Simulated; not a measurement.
**HfO2 (Fm-3m): birefringence under uniaxial strain**

Cubic HfO2 (Fm-3m) is strained along the cube axis z = [001] with x and y held fixed, and the static electronic response is computed along x and z.

The structure is cubic, space group Fm-3m (No. 225). The conventional cell has a = 5.115 Å, b = 5.115 Å, c = 5.115 Å, α = 90.00°, β = 90.00°, γ = 90.00°. Hf on site a is surrounded by 8 O at 2.21 Å. Around O on site c lie 4 Hf at 2.21 Å.

Method: PBE, independent particles, k-mesh 8×8×8 with interpolation inside its cells, Gaussian parameter 0.1 eV.

Launch of the response step: `dft run input.yaml --threads 4 --pin off --max-ram 8192MiB --backend cpu --events-out ev --progress --plain --runs-dir out`. The series took 63 s in all, on 4 threads of Arm Neoverse V2, with other jobs on the host.

```tsv
strain along z (%)	ε∞ along x	ε∞ along z	ε_z − ε_x
-2.0	5.5353	5.3869	-0.1483
-1.0	?	?	?
+0.0	5.4932	5.4932	+0.0000
+1.0	5.4763	5.5525	+0.0762
+2.0	5.4620	5.6165	+0.1545
+3.0	5.4503	5.6848	+0.2346
```

To first order the splitting is linear in the strain, ε_z − ε_x = −ε² (p₁₁ − p₁₂) · strain.

Working, on the rows shown:

| x = strain | y = ε_z − ε_x |
| --- | --- |
| -0.02 | -0.1483 |
| 0 | 0 |
| 0.01 | 0.0762 |
| 0.02 | 0.1545 |
| 0.03 | 0.2346 |

Means: x̄ = 0.008, ȳ = 0.0634. Σ(x − x̄)(y − ȳ) = 0.01132, Σ(x − x̄)² = 0.00148. Slope = 0.01132 / 0.00148 = 7.649; intercept = ȳ − slope · x̄ = 0.0022108. The line misses the rows shown by at most 0.0029.

**Question.** What does the fit predict for the withheld row, and how well does it do?

**Answer.** At x = -0.01 the line gives y = -0.074276. The run gave -0.0748, so the interpolation is off by 0.00052, 0.1 % of the range in the table.

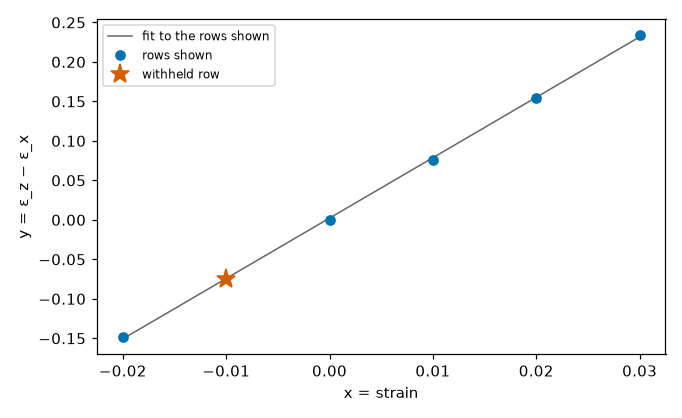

Between the rows on either side of x = 0 the slope is (0.0762 − -0.0748) / (0.01 − (-0.01)) = 7.55. So p₁₁ − p₁₂ = −7.55 / 5.49² = -0.250, and 1 % of strain gives n_z − n_x = +0.0161. These are long-wavelength values at fixed fractional positions; over small gaps they hang strongly on the gap. Excitons are left out and so are local fields; PBE gaps are as a rule too small. Spin-orbit coupling is left out.

[Logs are printed without paths, hosts, clocks, repeated set-up lines and the standing remarks that a program may print on its own settings, such as how far it seeks lower states.]
